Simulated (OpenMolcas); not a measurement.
# Cr³⁺: multiconfigurational calculation

System: Cr³⁺, among 4 point charges of −1.5 e at 1.69 Å, square (D4h), whose field is part of the energies.
Method: state-averaged SS-CASPT2, IPEA shift 0.25, imaginary shift 0.1 hartree, closed shells 3s 3p correlated, active space 3 electrons in the shell 3d, basis ANO-RCC-VTZP, DKH2 scalar Hamiltonian, spin-orbit coupling by RASSI with atomic mean-field integrals (OpenMolcas).

**Key numbers**

- outcome: converged
- energy of the lowest spin-free term: −1053.80269 hartree
- energy of the lowest spin-orbit level: −1053.80284 hartree
- CASPT2 correlation energy: −0.3459 hartree
- largest spread among components of a term: 0.0 cm⁻¹
- lowest reference weight: 0.943
- hardware: 1 CPU thread, shared host
- wall time: 9.8 s

**Remarks**

Caveats: point charges lack covalency, field too small at true ligand charges.

**The input**
```
&GATEWAY
Coord
1

Cr 0.0 0.0 0.0
Basis=ANO-RCC-VTZP
Group=XYZ
NoMove
AngMom=0.0 0.0 0.0
AMFI
XField
2 Angstrom 0
1.690000 0.000000 0.000000 -1.500000
0.000000 1.690000 0.000000 -1.500000
&SEWARD
&RASSCF
FileOrb=start.orb
Symmetry=1
Spin=4
nActEl=3 0 0
Inactive=3 6
Ras2=5 0
CIRoot=10 10 1
SDav=10
CIMx=300
Iter=120 100
PrWF=0.3
OrbListing=Nothing
MaxOrb=0
>>> COPY $Project.JobIph JOB001
&RASSCF
FileOrb=start.orb
Symmetry=1
Spin=2
nActEl=3 0 0
Inactive=3 6
Ras2=5 0
CIRoot=40 40 1
SDav=40
CIMx=300
Iter=120 100
PrWF=0.3
OrbListing=Nothing
MaxOrb=0
>>> COPY $Project.JobIph JOB002
&RASSI
NrOfJobIphs=2 10 40
1 2 3 4 5 6 7 8 9 10
1 2 3 4 5 6 7 8 9 10 11 12 13 14 15 16 17 18 19 20 21 22 23 24 25 26 27
28 29 30 31 32 33 34 35 36 37 38 39 40
IphNames
JOB001
JOB002
EJob
SpinOrbit
DIPRint=1.0
SOCoupling=1000.0
Subsets=2
Property=9
'ANGMOM' 1 'ANGMOM' 2 'ANGMOM' 3 'MLTPL  1' 1 'MLTPL  1' 2 'MLTPL  1' 3
'AMFI' 1 'AMFI' 2 'AMFI' 3
SOProperty=3
'ANGMOM' 1 'ANGMOM' 2 'ANGMOM' 3
>>> COPY JOB001 $Project.JobIph
&CASPT2
Multistate=10 1 2 3 4 5 6 7 8 9 10
NoMult
Frozen=2 3
IPEA=0.25
Imaginary=0.1
MaxIter=60
WThr=0.0 0.3 0.05
PrWF=0.5
NoMix
>>> COPY JOB002 $Project.JobIph
&CASPT2
Multistate=40 1 2 3 4 5 6 7 8 9 10 11 12 13 14 15 16 17 18 19 20 21 22
23 24 25 26 27 28 29 30 31 32 33 34 35 36 37 38 39 40
NoMult
Frozen=2 3
IPEA=0.25
Imaginary=0.1
MaxIter=60
WThr=0.0 0.3 0.05
PrWF=0.5
NoMix
```

The file start.orb holds starting orbitals from an earlier step. A driver script formed the levels outside the program, from RASSI's spin-orbit matrix and the CASPT2 energies (for multi-state variants, the effective Hamiltonian), averaged over the components of each term or state. The log and the time are those of the CASPT2 step.

**Log (extracts)**
```
--- CASPT2 ---
Orbital specifications:
      -----------------------

      Symmetry species                           1   2
                                                ag  au
      Frozen orbitals                            2   3
      Inactive orbitals                          1   3
      Active orbitals                            5   0
      Secondary orbitals                        22  23
      Deleted orbitals                           0   0
      Number of basis functions                 30  29
Type of calculation                        SS-CASPT2
      Fock operator                              state-specific
      IPEA shift                                 0.25
      Real shift                                 0.00
      Imaginary shift                            0.10
      The input orbitals will be transformed to quasi-canonical
Reference energy:       -1053.4567944184
      E2 (Non-variational):      -0.3458014522
      Shift correction:          -0.0000943625
      E2 (Variational):          -0.3458958147
      Total energy:           -1053.8026902331
      Residual norm:              0.0000002355
      Reference weight:           0.95348
      Contributions to the CASPT2 correlation energy
      Active & Virtual Only:         -0.0254471082
      One Inactive Excited:          -0.1538158920
      Two Inactive Excited:          -0.1665384519
Reference energy:       -1053.4560590005
      E2 (Non-variational):      -0.3391455781
      Shift correction:          -0.0001088280
      E2 (Variational):          -0.3392544061
      Total energy:           -1053.7953134066
      Residual norm:              0.0000001757
      Reference weight:           0.95455
      Contributions to the CASPT2 correlation energy
      Active & Virtual Only:         -0.0222640818
      One Inactive Excited:          -0.1533284954
      Two Inactive Excited:          -0.1635530010
::    CASPT2 Root  1     Total energy:  -1053.80269023
::    CASPT2 Root  2     Total energy:  -1053.79531341
::    CASPT2 Root  3     Total energy:  -1053.79531341
::    CASPT2 Root  4     Total energy:  -1053.78252142
::    CASPT2 Root  5     Total energy:  -1053.76311543
::    CASPT2 Root  6     Total energy:  -1053.76311543
::    CASPT2 Root  7     Total energy:  -1053.75308506
::    CASPT2 Root  8     Total energy:  -1053.70376713
::    CASPT2 Root  9     Total energy:  -1053.66002521
::    CASPT2 Root 10     Total energy:  -1053.66002519
--- CASPT2 ---
Orbital specifications:
      -----------------------

      Symmetry species                           1   2
                                                ag  au
      Frozen orbitals                            2   3
      Inactive orbitals                          1   3
      Active orbitals                            5   0
      Secondary orbitals                        22  23
      Deleted orbitals                           0   0
      Number of basis functions                 30  29
Type of calculation                        SS-CASPT2
      Fock operator                              state-specific
      IPEA shift                                 0.25
      Real shift                                 0.00
      Imaginary shift                            0.10
      The input orbitals will be transformed to quasi-canonical
Reference energy:       -1053.3861990882
      E2 (Non-variational):      -0.3533382660
      Shift correction:          -0.0001241896
      E2 (Variational):          -0.3534624555
      Total energy:           -1053.7396615438
      Residual norm:              0.0000000918
      Reference weight:           0.95039
      Contributions to the CASPT2 correlation energy
      Active & Virtual Only:         -0.0304844116
      One Inactive Excited:          -0.1606381258
      Two Inactive Excited:          -0.1622157286
Reference energy:       -1053.3855651407
      E2 (Non-variational):      -0.3531333960
      Shift correction:          -0.0001562820
      E2 (Variational):          -0.3532896780
      Total energy:           -1053.7388548187
      Residual norm:              0.0000004196
      Reference weight:           0.94959
      Contributions to the CASPT2 correlation energy
      Active & Virtual Only:         -0.0319495680
      One Inactive Excited:          -0.1564366327
      Two Inactive Excited:          -0.1647471953
::    CASPT2 Root  1     Total energy:  -1053.73966154
::    CASPT2 Root  2     Total energy:  -1053.73885482
::    CASPT2 Root  3     Total energy:  -1053.73885481
::    CASPT2 Root  4     Total energy:  -1053.73038109
::    CASPT2 Root  5     Total energy:  -1053.73235262
::    CASPT2 Root  6     Total energy:  -1053.72385302
::    CASPT2 Root  7     Total energy:  -1053.72385302
::    CASPT2 Root  8     Total energy:  -1053.73132134
::    CASPT2 Root  9     Total energy:  -1053.73020794
::    CASPT2 Root 10     Total energy:  -1053.71940330
::    CASPT2 Root 11     Total energy:  -1053.71940329
::    CASPT2 Root 12     Total energy:  -1053.71559742
::    CASPT2 Root 13     Total energy:  -1053.71316173
::    CASPT2 Root 14     Total energy:  -1053.71316173
::    CASPT2 Root 15     Total energy:  -1053.70150456
::    CASPT2 Root 16     Total energy:  -1053.70021832
::    CASPT2 Root 17     Total energy:  -1053.70060685
::    CASPT2 Root 18     Total energy:  -1053.67628673
::    CASPT2 Root 19     Total energy:  -1053.67628672
::    CASPT2 Root 20     Total energy:  -1053.67375789
::    CASPT2 Root 21     Total energy:  -1053.66666270
::    CASPT2 Root 22     Total energy:  -1053.66252109
::    CASPT2 Root 23     Total energy:  -1053.66602048
::    CASPT2 Root 24     Total energy:  -1053.66602050
::    CASPT2 Root 25     Total energy:  -1053.63307091
::    CASPT2 Root 26     Total energy:  -1053.62792558
::    CASPT2 Root 27     Total energy:  -1053.61715959
::    CASPT2 Root 28     Total energy:  -1053.61715959
::    CASPT2 Root 29     Total energy:  -1053.62190804
::    CASPT2 Root 30     Total energy:  -1053.60500023
```

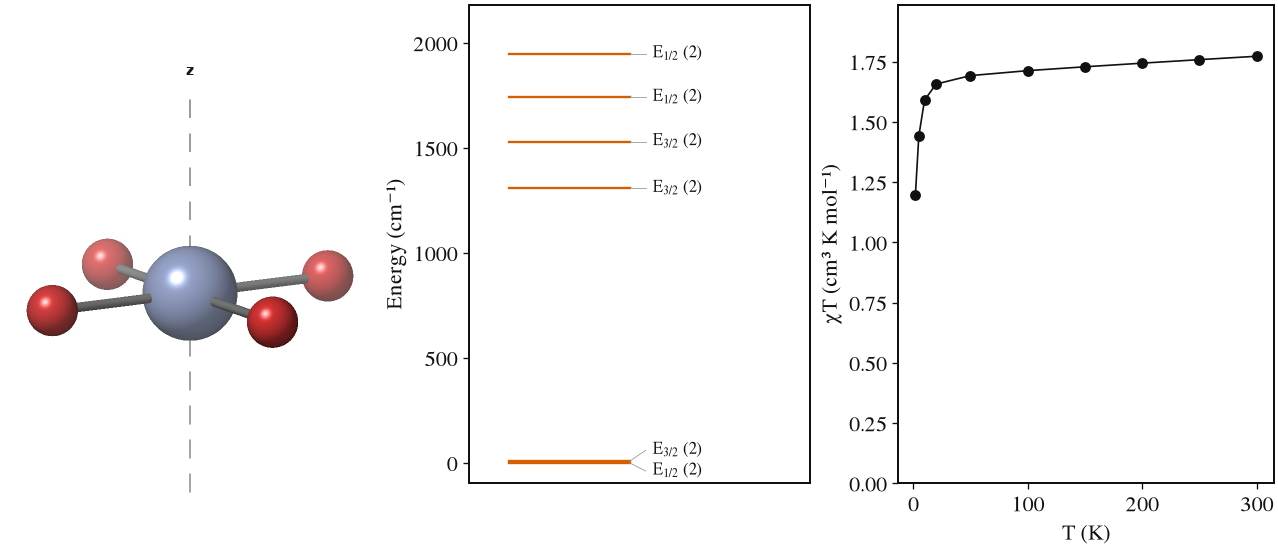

Cr³⁺ (3d³) among 4 point charges of −1.5 e at 1.69 Å, arranged as: square (D4h), with its levels and susceptibility. Labels give the representation in O, Td, D4 or D3 as the site allows (double group for half-integer spin) where it could be assigned and, in brackets, the degeneracy; spin-free states, where drawn, share the zero of the spin-orbit levels. Powder susceptibility by Van Vleck's formula. The ground level is E₁/₂, a Kramers doublet, 100 % from states of spin multiplicity 4. Its principal g values are 1.99, 3.70 and 3.70, easy-plane. The next level lies at 8.2 cm⁻¹ (E₃/₂). χT is 1.20 cm³ K mol⁻¹ at 2 K and 1.77 at 300 K, an effective moment of 3.77 μB.
